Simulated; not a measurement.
# ε₂ of CaS: r²SCAN, LDA and PBE compared

Oldhamite (CaS), space group Fm3̄m (No. 225), with a = 5.686 Å. The same cell was run with r²SCAN, LDA and PBE on 9 × 9 × 9 k-points, for independent particles. The plot shows ε₂.

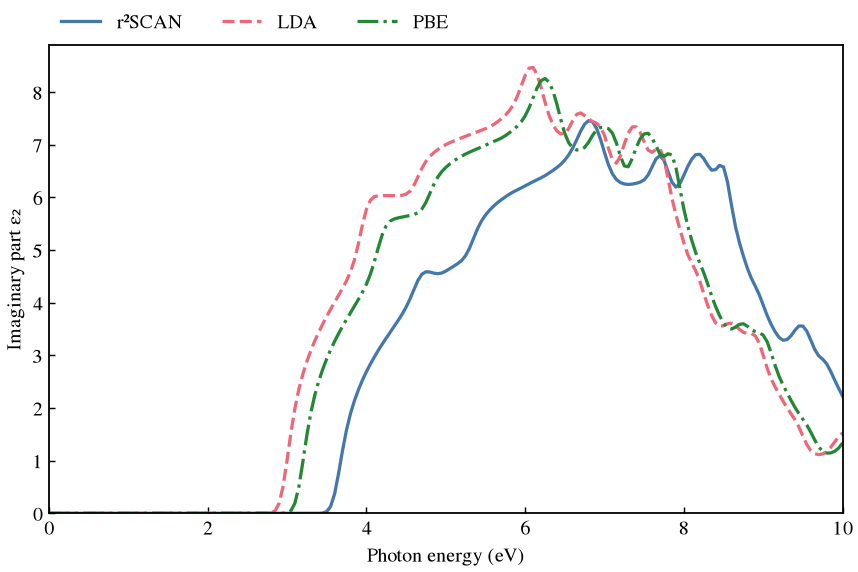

```
functional  smallest vertical gap (eV)    ε∞
    r²SCAN                        3.65  4.86
       LDA                        2.99  5.78
       PBE                        3.19  5.46
```

r²SCAN opens the widest vertical gap, 3.65 eV, 0.66 eV more than LDA, and has the lowest ε∞. Small bumps can be left over from the k-mesh. Excitons are missing, so measured absorption is stronger near its onset. Local fields are left out. With r²SCAN the smallest gap of all, 2.86 eV on the mesh, is indirect; the weak absorption that sets in there needs phonons and is missing here. All of these functionals as a rule give too small a gap.

Values given without a source come from calculations.

Measured cost of the runs behind these results (SCF and optical response, CaS, 2 atoms, k-mesh 7×7×7, dense mesh 9×9×9), all on 2 threads of Arm Neoverse V2, shared host:

| level | cutoff | wall time |
| --- | --- | --- |
| PBE | 420 eV | 11 s |
| r2SCAN | 500 eV | 17 s |
| LDA | 420 eV | 11 s |
